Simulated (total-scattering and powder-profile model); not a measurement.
# GaSb: G(r) from the crystal structure

GaSb (space group F4̄3m, No. 216), a = 6.118 Å. Total scattering of X-rays by this structure would give the G(r) below, computed and cut at Q = 22 Å⁻¹.

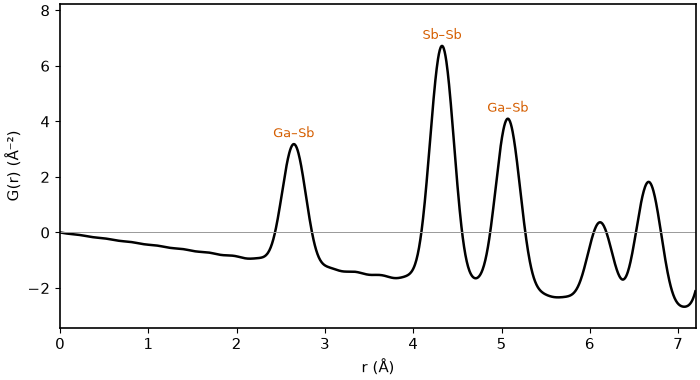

The first peak, at 2.65 Å, comes from Ga–Sb pairs: in the structure Ga has four Sb neighbours at 2.65 Å. Next come Ga–Ga pairs at 4.33 Å and Sb–Sb pairs at 4.33 Å. With X-rays a pair counts by the product of its electrons: Sb–Sb weighs 2.7 times as much as Ga–Ga. Below the first distance there are no pairs, so G(r) falls along −4πρ₀r, here with ρ₀ = 0.035 atoms/Å³.
